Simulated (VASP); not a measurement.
# PtTe: crystal structure

PtTe in the hexagonal space group P6₃/mmc, a = 4.210 Å and c = 5.504 Å. This is the relaxed structure, by LDA in VASP.

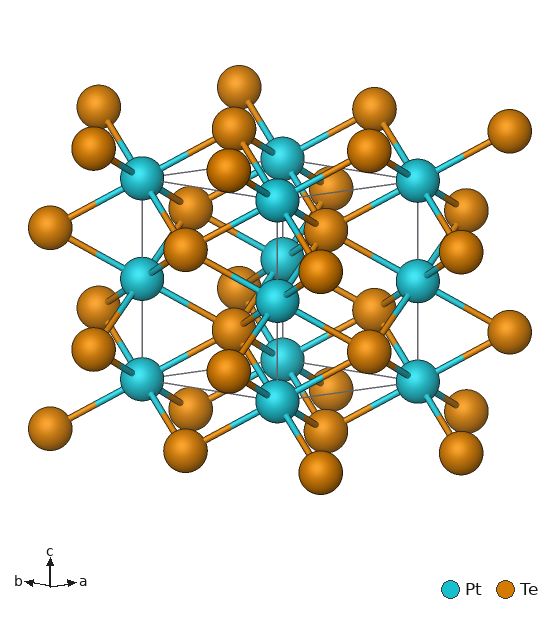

Thin lines mark the conventional cell. Atoms beyond the cell are drawn where they complete the neighbours of those inside.

Around each Pt lie six Te, at the corners of a distorted octahedron, 2.79 Å away. The PtTe₆ octahedra share faces, edges and corners with one another. Each Te is bound to six Pt. Taken together, the bonds run through the whole crystal in three dimensions.

The conventional cell holds 2 formula units in 84.5 Å³, which makes a density of 12.69 g/cm³.

Run time: 2.7 min on 2 MPI ranks of AMD EPYC 7R43 (Zen 3), shared host (VASP, cell relaxation, LDA, TePt, 4 atoms, k-mesh 6×6×4, cutoff 520 eV).
